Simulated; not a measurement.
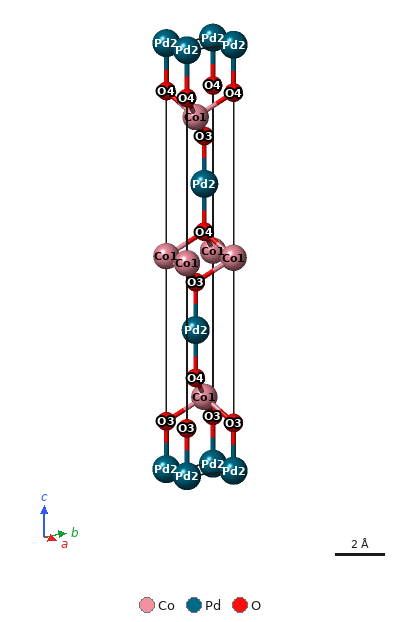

**Figure 1.** The structure as given in the input (ball-and-stick view of the cell 3 times as large as that of the calculation, set on its symmetry axes, seen slightly off an axis; atoms are numbered from 1 in the order of the input). An atom can appear more than once, as a periodic image. Near neighbours in the periodic cell (some may lie outside the picture): Co has 6 O at 1.92 Å; Pd has 2 O at 2.00 Å; O has 3 Co at 1.92 Å and 1 Pd at 2.00 Å.

## Single-point calculation, with input and output: CoPdO₂

CoPdO₂ (4 atoms in the cell), computed with DFT, PBE, plane waves, norm-conserving potentials, Ueff = 3.32 eV on Co d, no spin polarisation.

The structure derives from an entry of the Crystallography Open Database. Figures and captions count atoms from 1; the log counts them from 0 in places.

Input file
```yaml
crystal:
  lattice:
    - [1.4330852815, 0.8273921731, 5.944420153]
    - [-1.4330852815, 0.8273921731, 5.944420153]
    - [0.0, -1.6547843462, 5.944420153]
  atoms:
    - { symbol: Co, position: [0.5, 0.5, 0.5] }
    - { symbol: Pd, position: [0.0, 0.0, 0.0] }
    - { symbol: O, position: [0.1122911703, 0.1122911703, 0.1122911703] }
    - { symbol: O, position: [0.8877088297, 0.8877088297, 0.8877088297] }
kpoints:
  mp_grid: { grid: [18, 18, 18], shift: [0.5, 0.5, 0.5] }
hamiltonian:
  xc: pbe
  hubbard: { sites: [{ species: Co, l: d, u_eff: 3.32 }] }
  pseudopotentials: { kind: nc, accuracy: standard }
scf:
  occupations: { method: gaussian, width: 0.1 }
output:
  forces: true
  eigenvalues: true
  stress: true
```

Machine: 2 threads of Arm Neoverse V2, 24 GiB of memory available, shared host.

Launched with:
```bash
dft run input.yaml --threads 2 --pin off --max-ram 5120MiB --backend cpu --events-out ev --progress --plain --runs-dir out
```

What the program printed
```
basis.fft_grid_basis auto: the FFT boxes are laid along the combinations [[1, 0, -1], [0, 1, -1], [0, 0, 1]] of the cell's own vectors, 2.866, 2.866 and 6.170 Å long. The dense box has 36×36×75 points. Along the cell's own vectors, as sized, it would have 75×75×75, 4.34 times as many. Of the 12 symmetry operations that the crystal satisfies within crystal.symmetry.tolerance (time reversal apart; of a slab, those that keep its plane) the dense box along the cell's own vectors carries 12, and the one as laid loses 8 of those. basis.fft_grid_basis: typed keeps the cell's own vectors: state it where this run's energies or levels are differenced outside the engine with another run's, or held beside a run that keeps those vectors.
Engine: dft, aarch64-unknown-linux-gnu
Pseudopotentials: kind: nc
Pseudopotential: Co, nc, valence charge 17, recommended cutoff 1306.14654 eV (normal), Co.nc.paw (PseudoDojo's, or run here from an input of PseudoDojo's; its table is named by hamiltonian.pseudopotentials.accuracy)
Pseudopotential: Pd, nc, valence charge 18, recommended cutoff 1115.666836 eV (normal), Pd.nc.paw (PseudoDojo's, or run here from an input of PseudoDojo's; its table is named by hamiltonian.pseudopotentials.accuracy)
Pseudopotential: O, nc, valence charge 6, recommended cutoff 1142.878222 eV (normal), O.nc.paw (PseudoDojo's, or run here from an input of PseudoDojo's; its table is named by hamiltonian.pseudopotentials.accuracy)
Functional definition: PBE
  parameter kappa = 0.804
  parameter beta = 0.06672455060314922
  exchange = pbe_x(kappa = kappa, mu = beta*pi^2/3)
  correlation = pbe_c(beta = beta)
Crystal: 4 atoms, lattice volume = 42.291 Å³
Basis set: ecut = 1306.14654 eV, 4583 PW (Γ), FFT grids on a1−a3, a2−a3, a3, exchange–correlation on 72×72×150 points (8 copies of the dense FFT grid, shifted against one another)
Bands: 29, of which v1, the nominal top of the filled ones, is band 24 counted from 1 (23 counted from 0)
Symmetry: 12 space group operations
Space group: R-3m (ITA 166), of the structure as read, at distance tolerance 3.5e-5 Å
k-points: 570 of 5832
Non-local potential: Co, projectors of the file, l = 0: 2, l = 1: 2, l = 2: 2
Non-local potential: Pd, projectors of the file, l = 0: 2, l = 1: 2, l = 2: 2
Non-local potential: O, projectors of the file, l = 0: 2, l = 1: 2, l = 2: 1
Initial density: superposition of atomic densities (chi_scale 0.1, normalization cell, long waves of neutral atoms under a Hubbard term (reshape's long-wave potential 0.29 eV rms, cloud 2.05 Å wide))
Initial wavefunctions: pseudopotential atomic-orbital guess
Functional: x = pbe(κ = 0.804, μ = 0.2195149727645171), c = pbe(β = 0.06672455060314922)
SCF iter   1: F=—  HF=-8761.101982 eV  |F-HF|=—  |Δ(HF+E_count)|=         —  Δρ=5.51e-1  dr2=2.47e2  ethr=3.10e-3  ⟨swp⟩=7.3  Hψ=77329  notcnv=0
preconditioner: auto → Kerker (q_TF=auto, 2.777 Å⁻¹)  [metal: Δε(μ)=0.017 eV  Ē_g=11.585 eV  σ=0.100 eV  W_gap=0.10  n_scr=16 (ndim 8)  ℏωp=31.8 eV  f_vac=0.000  D(μ)=2.32/eV (n_scr^D=28)]
SCF iter   2: F=—  HF=-8765.134239 eV  |F-HF|=—  |Δ(HF+E_count)|=    4.03e0  Δρ=6.26e-1  dr2=1.91e2  ethr=3.10e-3  ⟨swp⟩=5.4  Hψ=52804  notcnv=0  defer=415
SCF iter   3: F=—  HF=-8749.187165 eV  |F-HF|=—  |Δ(HF+E_count)|=    1.59e1  Δρ=2.22e-1  dr2=1.23e1  ethr=3.10e-3  ⟨swp⟩=4.7  Hψ=44839  notcnv=0  defer=38
SCF iter   4: F=—  HF=-8748.114777 eV  |F-HF|=—  |Δ(HF+E_count)|=    1.07e0  Δρ=1.62e-1  dr2=2.58e0  ethr=3.10e-3  ⟨swp⟩=3.1  Hψ=31345  notcnv=0  defer=570
SCF iter   5: F=—  HF=-8748.269142 eV  |F-HF|=—  |Δ(HF+E_count)|=   1.54e-1  Δρ=6.66e-2  dr2=4.10e-1  ethr=3.10e-3  ⟨swp⟩=3.4  Hψ=29108  notcnv=0  defer=719
SCF iter   6: F=—  HF=-8748.331837 eV  |F-HF|=—  |Δ(HF+E_count)|=   6.27e-2  Δρ=4.28e-2  dr2=3.91e-1  ethr=8.73e-4  ⟨swp⟩=3.5  Hψ=37051  notcnv=0  defer=719
SCF iter   7: F=—  HF=-8748.310666 eV  |F-HF|=—  |Δ(HF+E_count)|=   2.12e-2  Δρ=1.61e-2  dr2=8.34e-2  ethr=8.31e-4  ⟨swp⟩=2.3  Hψ=20668  notcnv=0  defer=681
SCF iter   8: F=—  HF=-8748.303711 eV  |F-HF|=—  |Δ(HF+E_count)|=   6.95e-3  Δρ=6.11e-3  dr2=1.87e-2  ethr=1.77e-4  ⟨swp⟩=1.9  Hψ=20109  notcnv=0  defer=643
SCF iter   9: F=—  HF=-8748.302083 eV  |F-HF|=—  |Δ(HF+E_count)|=   1.63e-3  Δρ=3.37e-3  dr2=6.76e-3  ethr=3.99e-5  ⟨swp⟩=1.9  Hψ=20163  notcnv=0  defer=641
SCF iter  10: F=—  HF=-8748.301189 eV  |F-HF|=—  |Δ(HF+E_count)|=   8.94e-4  Δρ=1.18e-3  dr2=1.14e-3  ethr=1.44e-5  ⟨swp⟩=1.8  Hψ=19325  notcnv=0  defer=641
SCF iter  11: F=—  HF=-8748.301060 eV  |F-HF|=—  |Δ(HF+E_count)|=   1.29e-4  Δρ=4.63e-4  dr2=1.68e-4  ethr=2.43e-6  ⟨swp⟩=1.8  Hψ=22186  notcnv=0  defer=644
SCF iter  12: F=—  HF=-8748.301036 eV  |F-HF|=—  |Δ(HF+E_count)|=   2.44e-5  Δρ=1.83e-4  dr2=1.30e-5  ethr=3.58e-7  ⟨swp⟩=1.9  Hψ=21677  notcnv=0  defer=644
SCF iter  13: F=—  HF=-8748.301013 eV  |F-HF|=—  |Δ(HF+E_count)|=   2.27e-5  Δρ=2.39e-5  dr2=1.51e-7  ethr=2.76e-8  ⟨swp⟩=2.2  Hψ=23152  notcnv=0  defer=644
SCF iter  14: F=-8748.301013 eV  HF=-8748.301013 eV  |F-HF|=7.62e-9  |Δ(HF+E_count)|=   8.78e-8  Δρ=8.04e-6  dr2=1.85e-8  ethr=2.13e-10  ⟨swp⟩=16.5  Hψ=106421  notcnv=0
SCF 1 converged in 14 iterations: F = -8748.301013 eV  dr2 = 1.85e-8
```

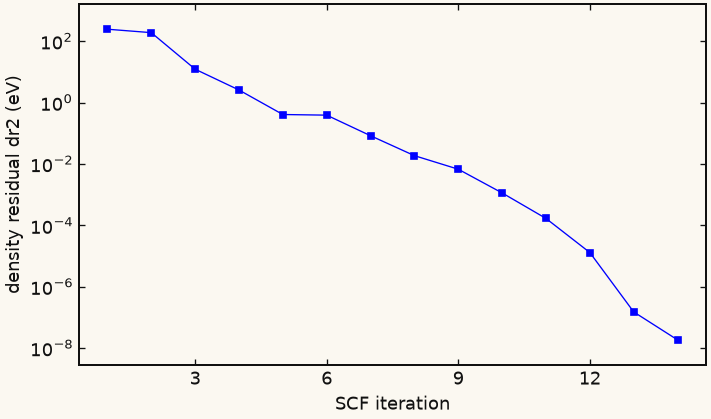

**Figure 2.** Convergence of the self-consistent field: density residual dr2 against the SCF iteration. The residual falls at every step.

```
SCF converged after 14 iterations
Free energy (F): -8748.301013 eV
Harris-Foulkes:  -8748.301013 eV  (|F-HF|=7.62e-9)
Internal energy: -8748.297569 eV  (E = F + TS)
E sigma→0 (E₀):  -8748.299291 eV
Entropy (-TS):   -0.003444 eV (-0.861 meV/atom)
Fermi energy:    14.204359 eV
--- Per-component energies (eV) ---
  E_band       = -518.066024
  E_kinetic    = 3683.635160
  E_local      = -6903.038811  (includes V_loc(G=0)·N_el)
  E_nonlocal   = -617.038771
  E_hartree    = 2313.817298
  E_xc         = -1564.615559
  E_vxc        = -1300.371992  (∫ρ·V_xc dr)
  E_hubbard    = 1.680287  (on-site DFT+U / exact-exchange correction)
  E_vhub       = -8.885117  (the Hubbard potential's part of the band-sum identity)
  E_ewald      = -5662.737173
  E_smearing   = -0.003444  (= −TS)
  E_closure    = -0.000000  (closes the sum)
  Σ components = -8748.301013   (vs F -8748.301013, Δ=0.00e0)
--- Forces (eV/Å), atoms counted from 1 ---
  atom   1  Co     0.00000000     0.00000000     0.00000000
  atom   2  Pd    -0.00000000     0.00000000     0.00000000
  atom   3  O      0.00000000     0.00000000     0.04074150
  atom   4  O      0.00000000    -0.00000000    -0.04074150
  max |Σ_I F_I| component: 1.23e-31 eV/Å
--- Stress (GPa, compression-positive) ---
       -0.691494       0.000000       0.000000
        0.000000      -0.691494      -0.000000
        0.000000      -0.000000      -0.533493
  P = ⅓ Tr σ = -0.6388 GPa (-6.388 kbar)
--- Band table (eV; the first three rows and the last of 570) ---
  k-point 0: bands = ["-81.0852", "-70.1830", "-44.3682", "-44.3682", "-44.2922", "-36.2974", "-35.6165", "-35.6165", "-6.2785", "-4.4451", "5.8010", "8.4587", "8.4587", "9.3115", "10.6148", "11.4990", "11.4990", "11.7020", "11.7020", "11.8223", "11.8223", "12.2437", "12.8140", "12.8140", "16.5514", "16.5514", "17.2287", "20.8022", "23.5994"]
  k-point 1: bands = ["-81.0851", "-70.1824", "-44.3701", "-44.3687", "-44.2919", "-36.2967", "-35.6225", "-35.6180", "-6.2425", "-4.4443", "5.8511", "8.3581", "8.4847", "9.3700", "10.6842", "11.2056", "11.3055", "11.7705", "11.8060", "11.8720", "11.8740", "12.2799", "12.7559", "12.8799", "16.4752", "16.5225", "17.2923", "20.9535", "23.6820"]
  k-point 2: bands = ["-81.0845", "-70.1807", "-44.3757", "-44.3700", "-44.2911", "-36.2947", "-35.6398", "-35.6223", "-6.1398", "-4.4379", "5.9820", "8.1143", "8.5580", "9.5100", "10.7050", "10.9087", "10.9891", "11.6906", "11.9354", "11.9435", "12.0185", "12.3460", "12.6391", "12.9933", "16.2788", "16.4567", "17.4437", "21.3731", "23.9336"]
  k-point 569: bands = ["-81.0851", "-70.1823", "-44.3701", "-44.3687", "-44.2919", "-36.2968", "-35.6225", "-35.6180", "-6.0809", "-4.6996", "6.9319", "8.2432", "8.5909", "8.9784", "9.5571", "10.7740", "10.8918", "11.6713", "11.6821", "11.7626", "11.8495", "12.7146", "13.5476", "13.5750", "16.1989", "16.2710", "18.4996", "19.8113", "23.8376"]
Occupation matrices written to [file]
```

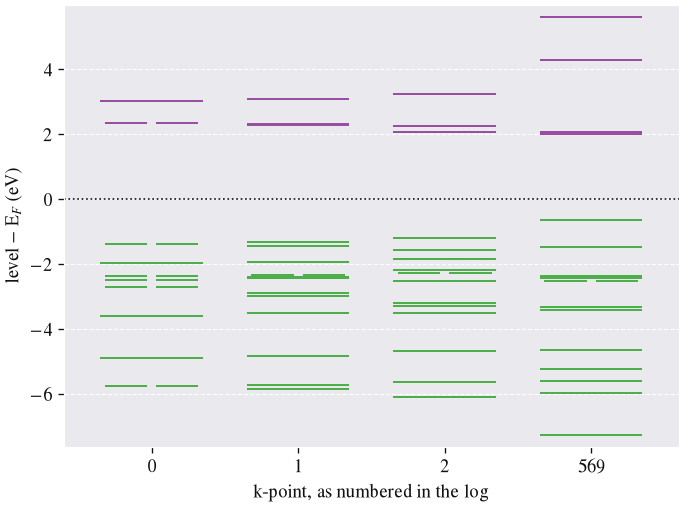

**Figure 3.** Kohn–Sham levels near the Fermi level (dotted) at the few k-points that the log prints; levels within 0.02 eV of each other stand side by side. The system is metallic on the full mesh.

Results in brief

```json
{"quantity": "outcome", "value": "converged"}
{"quantity": "space group (tolerance 0.01 Å)", "value": "R-3m (166)"}
{"quantity": "electrons treated", "value": "47"}
{"quantity": "free energy", "value": "−8748.3010 eV"}
{"quantity": "Fermi energy", "value": "14.204 eV"}
{"quantity": "gap on the k-point mesh", "value": "none (metallic)"}
{"quantity": "pressure", "value": "−0.64 GPa"}
{"quantity": "largest force (length of the vector)", "value": "0.041 eV/Å"}
{"quantity": "wall time", "value": "90 s (CPU time 3 min)"}
{"quantity": "peak memory", "value": "4.1 GiB"}
```

Remarks

Settings chosen away from the usual ones: kpoints.mp_grid.shift set to [0.5, 0.5, 0.5]; hamiltonian.pseudopotentials set to {"kind": "nc", "accuracy": "standard"}; basis.ecutwfc removed. The run has no spin polarisation, so a magnetic state may lie lower.
